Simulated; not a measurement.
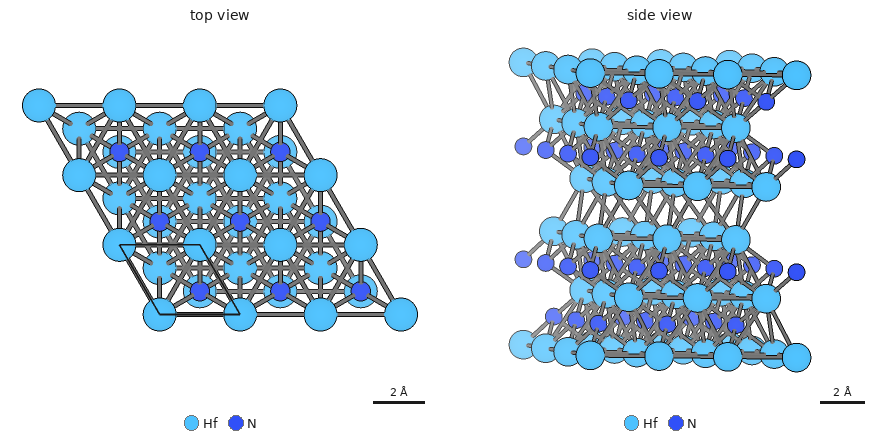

Hf3N2(001) (R-3m bulk, the cell from a database of computed structures, not from a measurement, 10 atomic planes (those closer than 0.6 Å count as one), 13 Å, Hf-terminated), seen from above and from the side.

Computed with an electronic-structure code, DFT PBEsol, scalar-relativistic, plane waves, PAW. Cutoff 420 eV, 18 × 18 k-points, Gaussian smearing 0.05 eV, dipole correction. The slab is a cut without reconstruction beyond its cell, at the source's lattice constants, with its lower half held fixed and the rest relaxed. No spin polarisation. Spin–orbit coupling is left out; with Hf it can shift levels and gaps. The run couldn't confirm all of its levels under its output density. The run warns that the functional's potential is rough in the thin density of the vacuum, where the tip is; weak contrasts and barriers may feel it.

Model: Tersoff–Hamann, s-wave tip, no tip–sample forces. Bias windows are sharp sums over the levels of the k mesh.

```cif
data_structure
_symmetry_space_group_name_H-M 'P 1'
_symmetry_Int_Tables_number 1
_cell_length_a 3.1989
_cell_length_b 3.1989
_cell_length_c 30.0011
_cell_angle_alpha 90.000
_cell_angle_beta 90.000
_cell_angle_gamma 120.000
_cell_volume 265.86
loop_
_atom_site_label
_atom_site_type_symbol
_atom_site_fract_x
_atom_site_fract_y
_atom_site_fract_z
_atom_site_occupancy
Hf1 Hf 0.00000 0.00000 0.28332 1
N1 N 0.33333 0.66667 0.32830 1
Hf2 Hf 0.66667 0.33333 0.37076 1
N2 N 0.00000 0.00000 0.41321 1
Hf3 Hf 0.33333 0.66667 0.45819 1
Hf4 Hf 0.66667 0.33333 0.54094 1
N3 N 0.00000 0.00000 0.58512 1
Hf5 Hf 0.33333 0.66667 0.62845 1
N4 N 0.66667 0.33333 0.67057 1
Hf6 Hf 0.00000 0.00000 0.71309 1
```

The last single point, restarted from the relaxation's density, took 3.8 min on 1 thread of Arm Neoverse V1 (shared host), peak memory 0.97 GiB.

Describe the constant-current image at a set point of 1.9 × 10⁻⁴ e/Å³ at a sample bias of −0.50 V.

The brightest spots lie over the N atoms 1.3 Å below the top plane, with weaker maxima over the sites above the Hf atoms 2.5 Å below the top plane; the darkest points are over the top Hf atoms. The corrugation is 10 pm at a mean tip height of 3.5 Å. So weak a contrast (10 pm) depends on the k-mesh and on the tip.

What does a constant-current image at a set point of 4.3 × 10⁻⁴ e/Å³ show at +1.00 V?

The brightest spots lie over the N atoms 1.3 Å below the top plane and the sites above the Hf atoms 2.5 Å below the top plane; the darkest points are over the top Hf atoms. The corrugation is 6 pm at a mean tip height of 3.5 Å. So weak a contrast (6 pm) depends on the k-mesh and on the tip.

The computed images, with the atoms seen from above drawn over one corner (deeper ones smaller):

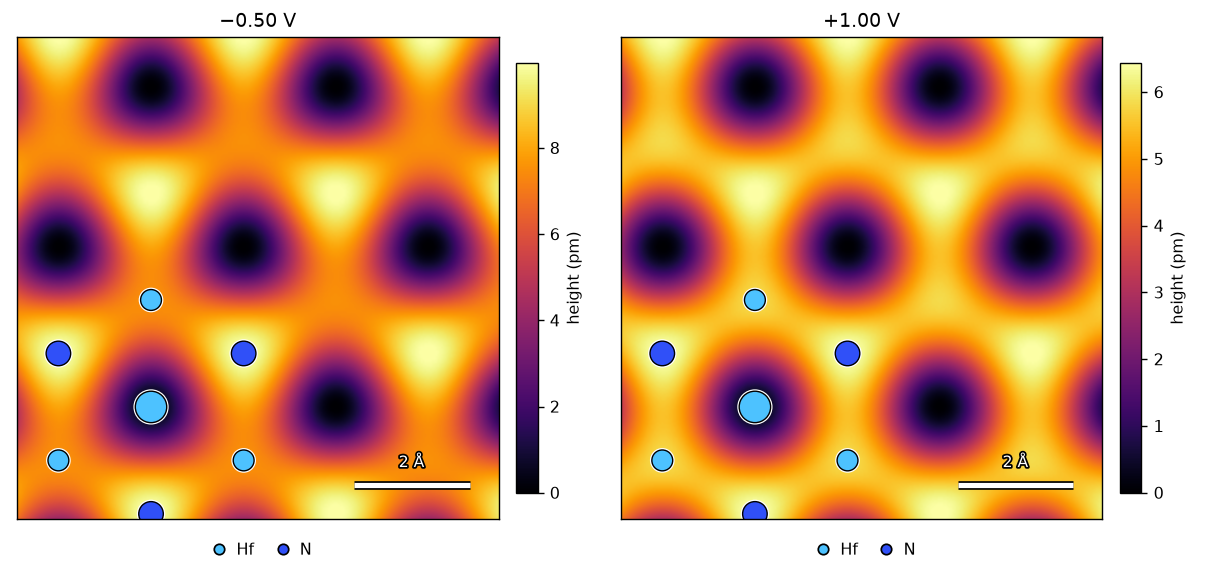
